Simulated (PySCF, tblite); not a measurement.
# Hydrogen sulfide (H2S): isotopologues and vibrational averages

Aim: rotational constants, zero-point energies and shieldings of isotopologues of Hydrogen sulfide (H2S) (`S`).

Programs: PySCF 2.14.0 with density-fitted response routines of our own, and tblite 0.8.0. All values are computed, except where a source is named. Atoms count from 0 throughout.

**What is known from experiment.**

For the gas, Raman spectroscopy puts the symmetric stretch ν₁ at 2602 cm⁻¹ at room temperature, in a natural fluid inclusion that also holds CH₄, CO₂ and N₂ [3]. Infrared absorption of H₂S diluted in SF₆ has its characteristic peak at 2625 cm⁻¹ [2]. The first is assigned to ν₁ but lies roughly 10 cm⁻¹ below the value of the isolated molecule, as expected for a dense gas mixture. The second is a maximum within the rotational structure, not a band origin, and does not separate the symmetric from the antisymmetric stretch.

In ice at 10 K, H₂S formed from SO₂ and H atoms absorbs at 2559 cm⁻¹ [1]. A small band at 1860 cm⁻¹ in the deuterium experiment is assigned to the D–S stretch of solid D₂S [1]. Both belong to molecules with neighbours, which lower the stretching frequency, so the gas values suit a free-molecule calculation better. Harmonic S–H frequencies should be expected roughly 4% above the measured fundamentals.

Photofragment excitation of jet-cooled H₂S in argon gives a single rovibronic line, 0₀₀–1₁₀ (upper–lower), at 71877.7 cm⁻¹, and a feature dominated by 1₁₀–0₀₀ at 71916.5 cm⁻¹ [4]. The rotationless band origin lies between them. These lines test energy differences between specific levels, not a vertical excitation energy.

Sources

[1] "Chemical pathways of SO2 with hydrogen atoms on interstellar ice analogues" (2024, arXiv:2411.09129)
[2] "Electrochemical and Infrared Absorption Spectroscopy Detection of SF6 Decomposition Products" (2017, doi:10.3390/s17112627)
[3] "Phase transitions in natural C-O-H-N-S fluid inclusions - implications for gas mixtures and the behavior of solid H2S at low temperatures" (2021, doi:10.1038/s41467-021-27269-6)
[4] "Rotational and nuclear-spin level dependent photodissociation dynamics of H2S" (2021, doi:10.1038/s41467-021-24782-6)

This is context; the session makes no direct comparison.

## 1. The molecule as given

3 atoms, charge 0, multiplicity 1; geometry from: force field or distance geometry start.

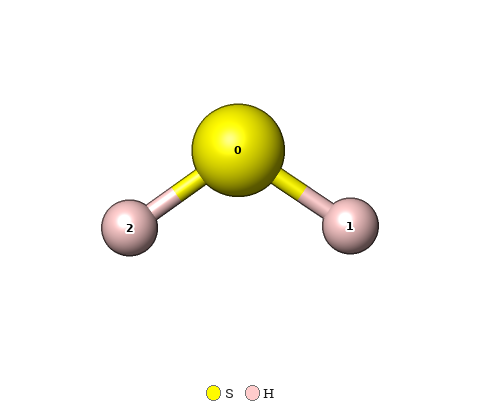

The starting geometry (sulfur yellow, hydrogen pink), atoms numbered.

## 2. GFN2-xTB relaxation, lowest of a short conformer search

The job: settings as JSON, then the geometry in Å.

```
{"job": {"xc": "GFN2-xTB", "basis": "xTB", "kind": "relax"}, "charge": 0, "multiplicity": 1}
S      0.030400     0.534200    -0.010600
H     -1.154800    -0.256700    -0.046000
H      1.170300    -0.287700     0.006400
```

Run with:

```sh
$ OMP_NUM_THREADS=1 python ens_run.py task.json out
```

This one command runs the whole study; its stages follow in the order run.

Log:

```text
step      E/eV     max force
  0    -115.47266    1.796
  1    -115.54960    1.504
  2    -115.69636    2.365
  3    -115.75811    1.025
  4    -115.79917    0.400
  5    -115.81855    0.161
  6    -115.81917    0.055
  7    -115.81925    0.006
  8    -115.81925    0.002
```

Relaxing gained 0.347 eV and moved the atoms by 0.18 Å on average (rms).

## 3. Tight optimisation and Hessian

The job: settings as JSON, then the geometry in Å.

```
{"job": {"xc": "PBE0", "basis": "pcSseg-2", "grid": 2, "temperatures": [300, 500], "kind": "geom"}, "charge": 0, "multiplicity": 1}
S      0.024284     0.608914    -0.009892
H     -0.946253    -0.295331    -0.041719
H      0.967892    -0.323734     0.001397
```

Log:

```text
step   0  E = -10864.6871607 eV  max force = 0.55917
step   1  E = -10864.6926309 eV  max force = 0.13874
step   2  E = -10864.6930038 eV  max force = 0.00477
step   3  E = -10864.6930043 eV  max force = 0.00006
step   4  E = -10864.6930043 eV  max force = 0.00006
harmonic wavenumbers (cm-1): 1205.1 2722.7 2737.6
```

Wall time 16 s (1 thread of Arm Neoverse V1, shared host); peak memory 0.36 GiB.

## 4. Displacements along the modes, parent

The job: settings as JSON, then the geometry in Å.

```
{"job": {"xc": "PBE0", "basis": "pcSseg-2", "grid": 2, "temperatures": [300, 500], "kind": "vib", "mass_numbers": [32, 1, 1]}, "charge": 0, "multiplicity": 1}
S      0.024361     0.616535    -0.009807
H     -0.955597    -0.298987    -0.041970
H      0.977160    -0.327699     0.001564
```

Log:

```text
mode    cm-1    km/mol   phi_rrr   E(+)/cm-1  E(-)/cm-1
  1   1205.08     1.42     -42.8     215.19     218.38
  2   2722.74     0.02   -1112.2     452.23     532.22
  3   2737.62     0.13       6.9     495.15     494.65
```

Wall time 6.3 s (1 thread of Arm Neoverse V1, shared host); peak memory 0.36 GiB.

## 5. Displacements along the modes, 34S at atom 0

The job: settings as JSON, then the geometry in Å.

```
{"job": {"xc": "PBE0", "basis": "pcSseg-2", "grid": 2, "temperatures": [300, 500], "kind": "vib", "mass_numbers": [34, 1, 1]}, "charge": 0, "multiplicity": 1}
S      0.024361     0.616535    -0.009807
H     -0.955597    -0.298987    -0.041970
H      0.977160    -0.327699     0.001564
```

Log:

```text
mode    cm-1    km/mol   phi_rrr   E(+)/cm-1  E(-)/cm-1
  1   1203.97     1.42     -43.0     214.99     218.19
  2   2720.50     0.02    1110.8     531.77     451.87
  3   2735.07     0.13      -7.1     494.18     494.69
```

Wall time 6.3 s (1 thread of Arm Neoverse V1, shared host); peak memory 0.36 GiB.

## 6. Displacements along the modes, 2H at atom 1

The job: settings as JSON, then the geometry in Å.

```
{"job": {"xc": "PBE0", "basis": "pcSseg-2", "grid": 2, "temperatures": [300, 500], "kind": "vib", "mass_numbers": [32, 2, 1]}, "charge": 0, "multiplicity": 1}
S      0.024361     0.616535    -0.009807
H     -0.955597    -0.298987    -0.041970
H      0.977160    -0.327699     0.001564
```

Log:

```text
mode    cm-1    km/mol   phi_rrr   E(+)/cm-1  E(-)/cm-1
  1   1049.12     2.53     -33.6     187.74     190.26
  2   1959.98     0.03    -956.5     320.63     389.36
  3   2730.13     0.07    1575.2     552.23     439.19
```

Run time: 6.3 s. Hardware: 1 thread of Arm Neoverse V1, shared host; peak memory 0.36 GiB.

## 7. Displacements along the modes, 2H at atom 1, 2H at atom 2

The job: settings as JSON, then the geometry in Å.

```
{"job": {"xc": "PBE0", "basis": "pcSseg-2", "grid": 2, "temperatures": [300, 500], "kind": "vib", "mass_numbers": [32, 2, 2]}, "charge": 0, "multiplicity": 1}
S      0.024361     0.616535    -0.009807
H     -0.955597    -0.298987    -0.041970
H      0.977160    -0.327699     0.001564
```

Log:

```text
mode    cm-1    km/mol   phi_rrr   E(+)/cm-1  E(-)/cm-1
  1    865.21     0.75     -23.5     154.80     156.56
  2   1952.96     0.02     674.3     376.89     328.36
  3   1966.94     0.03      -3.3     355.02     355.26
```

Run time: 6.3 s. Hardware: 1 thread of Arm Neoverse V1, shared host; peak memory 0.36 GiB.

## 8. Displacements along the modes, 34S at atom 0, 2H at atom 1

The job: settings as JSON, then the geometry in Å.

```
{"job": {"xc": "PBE0", "basis": "pcSseg-2", "grid": 2, "temperatures": [300, 500], "kind": "vib", "mass_numbers": [34, 2, 1]}, "charge": 0, "multiplicity": 1}
S      0.024361     0.616535    -0.009807
H     -0.955597    -0.298987    -0.041970
H      0.977160    -0.327699     0.001564
```

Log:

```text
mode    cm-1    km/mol   phi_rrr   E(+)/cm-1  E(-)/cm-1
  1   1047.88     2.53     -33.8     187.51     190.05
  2   1956.63     0.03     953.9     388.65     320.11
  3   2727.73     0.07    1573.1     551.72     438.83
```

Wall time 6.3 s (1 thread of Arm Neoverse V1, shared host); peak memory 0.36 GiB.

## 9. Vibrational averages by isotopologue

The job: settings as JSON, then the geometry in Å.

```
{"job": {"xc": "PBE0", "basis": "pcSseg-2", "grid": 2, "temperatures": [300, 500], "kind": "iso"}, "charge": 0, "multiplicity": 1}
S      0.024361     0.616535    -0.009807
H     -0.955597    -0.298987    -0.041970
H      0.977160    -0.327699     0.001564
```

Log:

```text
parent
  Be/MHz 308144.126 268281.769 143417.31
  B0/MHz 308274.063 268104.17 140811.016
  ZPE/cm-1 3332.7
  <sigma>(0 K)/ppm 690.585 30.119 30.119
34S at atom 0
  Be/MHz 307070.397 268281.769 143184.286
  B0/MHz 307201.215 268103.548 140584.258
  ZPE/cm-1 3329.8
  <sigma>(0 K)/ppm 690.603 30.120 30.120
2H at atom 1
  Be/MHz 290261.023 146734.277 97463.843
  B0/MHz 290032.331 146633.491 96024.832
  ZPE/cm-1 2869.6
  <sigma>(0 K)/ppm 693.707 30.192 30.150
2H at atom 1, 2H at atom 2
  Be/MHz 163320.759 134244.002 73680.876
  B0/MHz 163367.254 134186.022 72723.899
  ZPE/cm-1 2392.6
  <sigma>(0 K)/ppm 696.923 30.228 30.228
34S at atom 0, 2H at atom 1
  Be/MHz 289597.12 146324.45 97208.173
  B0/MHz 289367.961 146224.302 95774.882
  ZPE/cm-1 2866.1
  <sigma>(0 K)/ppm 693.728 30.193 30.150
```

Rotational constants (MHz) at equilibrium and in the ground state:

| isotopologue | Be | B0 | zero-point change (cm⁻¹) |
| --- | --- | --- | --- |
| parent | 308144.1, 268281.8, 143417.3 | 308274.1, 268104.2, 140811.0 | 0.0 |
| 34S at atom 0 | 307070.4, 268281.8, 143184.3 | 307201.2, 268103.5, 140584.3 | -3.0 |
| 2H at atom 1 | 290261.0, 146734.3, 97463.8 | 290032.3, 146633.5, 96024.8 | -463.1 |
| 2H at atom 1, 2H at atom 2 | 163320.8, 134244.0, 73680.9 | 163367.3, 134186.0, 72723.9 | -940.2 |
| 34S at atom 0, 2H at atom 1 | 289597.1, 146324.5, 97208.2 | 289368.0, 146224.3, 95774.9 | -466.6 |

Shieldings of the first species (ppm): at equilibrium, the vibrational parts at 0 K, and the averages:

| atom | equilibrium | anharmonic | harmonic | 0 K | 300 K | 500 K |
| --- | --- | --- | --- | --- | --- | --- |
| S0 | 712.89 | -14.13 | -8.17 | 690.59 | 689.61 | 689.01 |
| H1 | 30.50 | -0.40 | 0.02 | 30.12 | 30.09 | 30.07 |
| H2 | 30.50 | -0.40 | 0.02 | 30.12 | 30.09 | 30.07 |

Isotope effects on the shieldings at 0 K (ppb; positive means more shielded):

| atom | 34S at atom 0 | 2H at atom 1 | 2H at atom 1, 2H at atom 2 | 34S at atom 0, 2H at atom 1 |
| --- | --- | --- | --- | --- |
| S0 | 18 | 3121 | 6337 | 3143 |
| H1 | 0 | 73 | 109 | 74 |
| H2 | 0 | 31 | 109 | 31 |

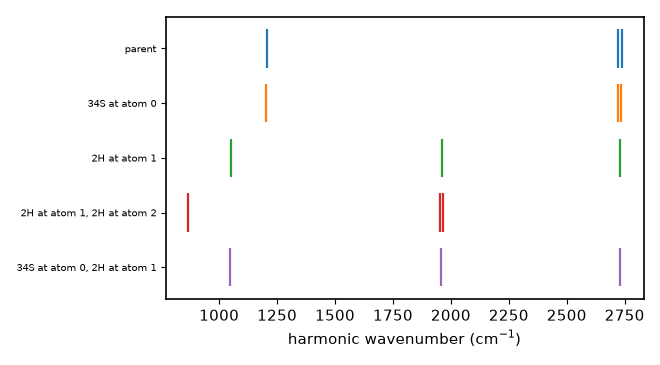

Harmonic wavenumbers of each isotopologue.

## 10. What came out

| quantity | value |
| --- | --- |
| point group | C2v |
| B0 of the first species | 308274.1, 268104.2, 140811.0 MHz |
| zero-point energy | 3333 cm⁻¹ |
| zero-point change of σ(S0) | -22.31 ppm |

In words: Zero-point motion changes the shielding of S0 most, by -22.31 ppm. The largest secondary isotope effect is 6337 ppb on S0, 1 bond from the change (2H at atom 1, 2H at atom 2).
